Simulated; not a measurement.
# HfS₂: vibrational heat capacity

HfS₂, trigonal, space group P3̄m1 (No. 164), with a = 3.557 Å and c = 5.680 Å. The phonons behind the curve were computed with LDA by linear response on a 3 × 3 × 2 mesh of wavevectors (a plane-wave cutoff of 420 eV and 9 × 9 × 6 k-points), at the computed lattice constants.

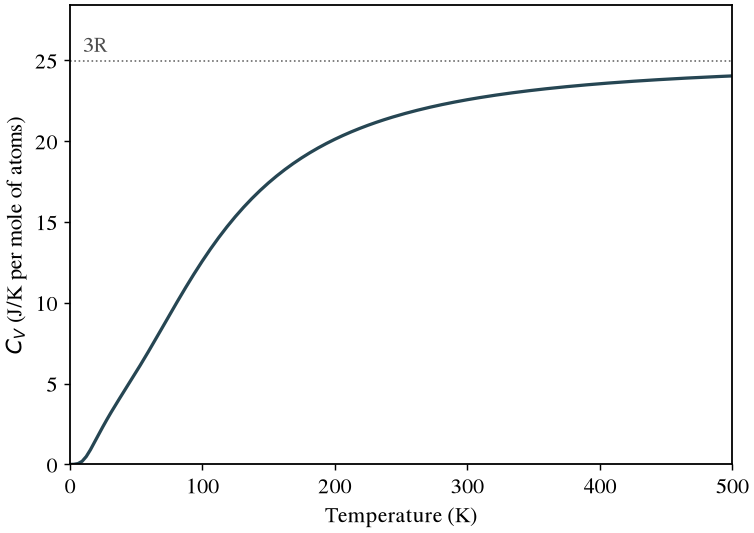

At 300 K the heat capacity is 22.6 J/K per mole of atoms, 90 % of the classical 3R = 24.9. Half of 3R is reached at 99 K and 90 % at 292 K. The highest phonon frequency is 343 cm⁻¹, which corresponds to 493 K: far below that temperature the stiffest modes are hardly excited. All of this is harmonic, at constant volume.

Cost of the run (DFPT phonons, LDA, HfS2, 3 atoms, k-mesh 9×9×6, cutoff 420 eV, q-mesh 3×3×2): 24 s of wall time on 1 × NVIDIA GB200 (shared by up to 2 runs) with 18 threads of Arm Neoverse V2, shared host.
